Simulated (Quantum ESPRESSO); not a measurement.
# Which axis? Three views of Zr₅Sb₃

Zr₅Sb₃ (space group P6₃/mcm, No. 193); a = 8.406 Å and c = 5.705 Å. Cell and atoms were relaxed with PBEsol in Quantum ESPRESSO.

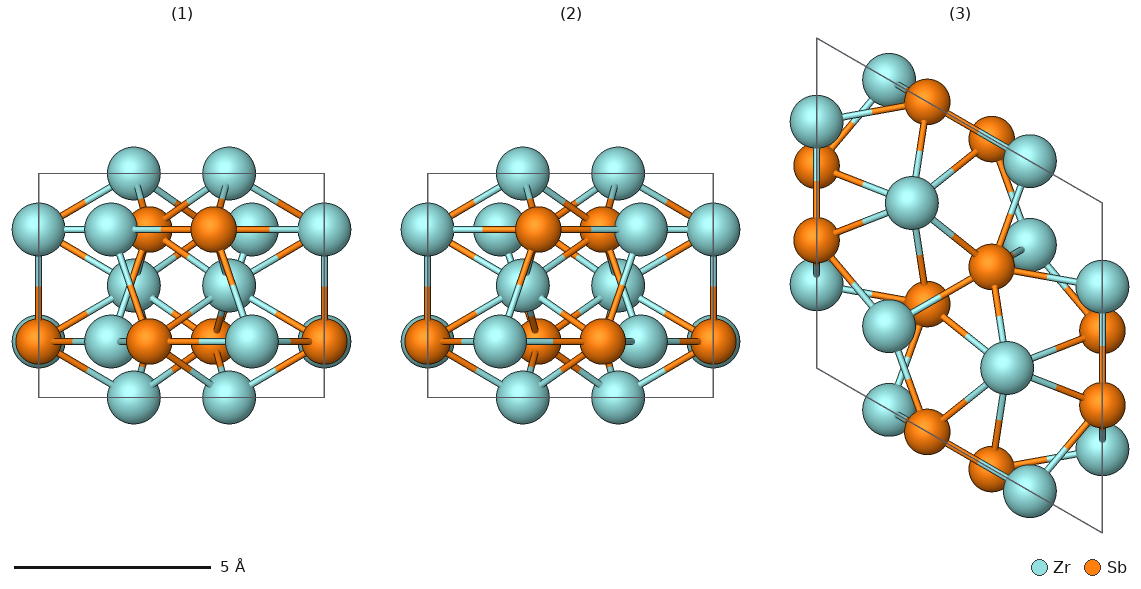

## Questions

1. Which panel looks down c?

## Answers

1. Panel (3). Down c the outline of a hexagonal cell is a rhombus with angles of 60° and 120°, 8.41 Å on a side. The other two show rectangles of 7.28 by 5.71 Å, since a and b make an angle of 120° and so one of them is seen foreshortened.

Atoms that lie behind one another merge in such a view: the 26 balls drawn show at 18 places down a, 18 places down b and 22 places down c.

Measured cost: 27 min on 4 MPI ranks of Arm Neoverse V2, shared host (Quantum ESPRESSO's pw.x, cell relaxation, PBEsol, Zr5Sb3, 16 atoms, k-mesh 3×3×4, cutoff 612.3 eV).

[This study's Quantum ESPRESSO runs used version 7.5.]
